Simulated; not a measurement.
# Magnetic state of EuGa4 from several starts

Wanted: the moments of EuGa4 and the energy of each order that was tried.

Main program and level: unnamed code; LDA with U = 6 eV on Eu f; plane-wave spin-polarised DFT, collinear, default PAW files, self-consistent single point.

Experimental background.

For EuGa4, BaAl4-type tetragonal (single crystal, spin-polarised phase, 2 K), “Weyl nodal ring states and Landau quantization with very large magnetoresistance in square-net magnet EuGa4” (2022, arxiv:2208.06407) gives, by isothermal magnetisation: moment (saturation moment per Eu, field along c above 7.4 T) 7 μB [field-induced spin-polarised phase above 7.4 T, not the zero-field antiferromagnetic …].

The database entry behind the starting cell differs from later determinations by our own check (about 0.5 % long), so it need not match the best structure at ambient conditions.

**1. The starting structure**

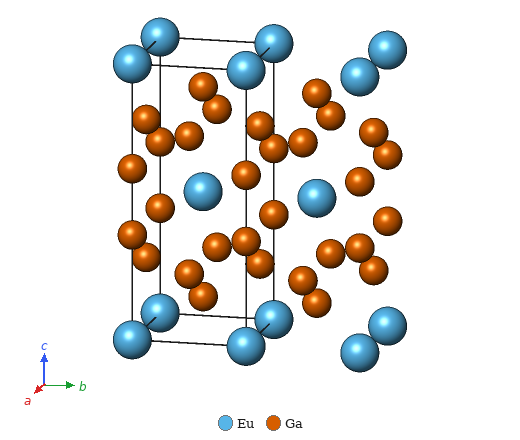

Start, viewed slightly off an axis; europium blue, gallium orange. 1×2×1 cells are drawn. This picture shows the conventional cell, with its axes. Some periodic images of atoms are drawn too.

Coordinates:

```cif
data_structure
_symmetry_space_group_name_H-M 'P 1'
_symmetry_Int_Tables_number 1
_cell_length_a 6.2047
_cell_length_b 6.2047
_cell_length_c 6.2047
_cell_angle_alpha 138.268
_cell_angle_beta 138.268
_cell_angle_gamma 60.493
_cell_volume 104.72
loop_
_atom_site_label
_atom_site_type_symbol
_atom_site_fract_x
_atom_site_fract_y
_atom_site_fract_z
_atom_site_occupancy
Eu1 Eu 0.00000 0.00000 0.00000 1
Ga2 Ga 0.75000 0.25000 0.50000 1
Ga3 Ga 0.25000 0.75000 0.50000 1
Ga4 Ga 0.38000 0.38000 0.00000 1
Ga5 Ga 0.62000 0.62000 0.00000 1
```

**2. Order 1, typed as ferro +**

The first start has every moment pointing the same way.

Input file input.yaml:

```yaml
crystal:
  lattice:
    - [-2.21, 2.21, 5.36]
    - [2.21, -2.21, 5.36]
    - [2.21, 2.21, -5.36]
  atoms:
    - { symbol: Eu, position: [0.0, 0.0, 0.0], spin: 7.0 }
    - { symbol: Ga, position: [0.75, 0.25, 0.5] }
    - { symbol: Ga, position: [0.25, 0.75, 0.5] }
    - { symbol: Ga, position: [0.38, 0.38, 0.0] }
    - { symbol: Ga, position: [0.62, 0.62, 0.0] }
magnetization:
  spin_polarized: true
kpoints:
  mp_grid: { grid: [12, 12, 12] }
hamiltonian:
  xc: lda
  hubbard:
    sites: [{ species: Eu, l: f, u_eff: 6.0 }]
    projectors: ortho-atomic
scf:
  occupations: { method: fermi_dirac, width: 0.15 }
checkpoint:
  write: ground.run
  compress: false
  write_wavefunctions: false
  write_every: 100000
```

The run is started by

```sh
$ dft run input.yaml --threads 4 --pin off --max-ram 8192MiB --backend cpu --events-out ev --progress --plain --runs-dir out
```

The runs that follow: start 2: antiferro q=(0,0,1/2) +−; order 3, typed as antiferro q=(1/2,1/2,1/2) +−; run 4 (antiferro q=(0,1/2,0) +−); ranking; check by the couplings. Settings of the main run: cutoff 420 eV, 12×12×12 k-mesh, Fermi-Dirac occupations, smearing width 0.15 eV, start orbitals atoms, PAW set soft 2.

In doubt: couplings from runs with rigid moments are approximate, which bears on exchange couplings and what follows from them.

**Question.** What will these runs give for the largest site moment in that state and next state?

Of the runs that finished, the antiferromagnetic state from the start «antiferro q=(1/2,1/2,1/2) +−» lies lowest, with moments up to 6.96 μB, 2.9 meV a magnetic atom below the next, a ferromagnetic state. The moments on Eu change by no more than 1 % between the orders, so they keep their size. The couplings rank the orders as the self-consistent runs do; the largest miss is 0.774 meV, on an order at 2.88 meV.

- lowest state found: antiferromagnetic (started as antiferro q=(1/2,1/2,1/2) +−)
- largest site moment in that state: 6.96 μB
- net moment a cell in that state: 0 μB
- next state: ferromagnetic, 2.88 meV a magnetic atom higher

Not in the ranking, since the run did not finish: «antiferro q=(0,1/2,0) +−».

Computed beside measured:

| quantity | measured | LDA with U = 6 eV on Eu f |
| --- | --- | --- |
| moment (net of the parallel state, a Eu) (μB) | 7 | 7.03 (+0.4 %) |

Measured values from arxiv:2208.06407 (2022).

Verdict: The moment is off by +0.4 %. No cell relaxation is part of this session.

Wall times in the study that this comes from, which may hold more runs than are used here (LDA+U, spin-polarised, EuGa4, cutoff 420 eV), all on 4 threads of Arm Neoverse V1, shared host:

| run | atoms | k-mesh | wall time |
| --- | --- | --- | --- |
| SCF | 5 | 12×12×12 | 74 s |
| SCF | 10 | 12×12×6 | 5.8 min |
| SCF | 10 | 6×12×12 | 4 min |
| SCF (stopped at its time limit) | 10 | 12×6×12 | 6.5 min |
| SCF, exchange couplings and bands, from a saved state | 10 | 6×12×12 | 9.3 min |

Each time is that of one step. Some steps read the files of earlier runs, which need not all be listed here.

[Logs and program files are shortened in this print: banners, set-up blocks, solver, clock and traceback lines can be left out without a mark of their own.]

[Logs are printed without paths, hosts, clocks, repeated set-up lines and the standing remarks that a program may print on its own settings, such as how far it seeks lower states.]

[Hosts, paths, dates, database ids (printed as entryN), source tags and the programs' standing remarks are cut or masked in the printed files.]

[Where a cell is said to come from a database of computed structures, the database is the Materials Project.]
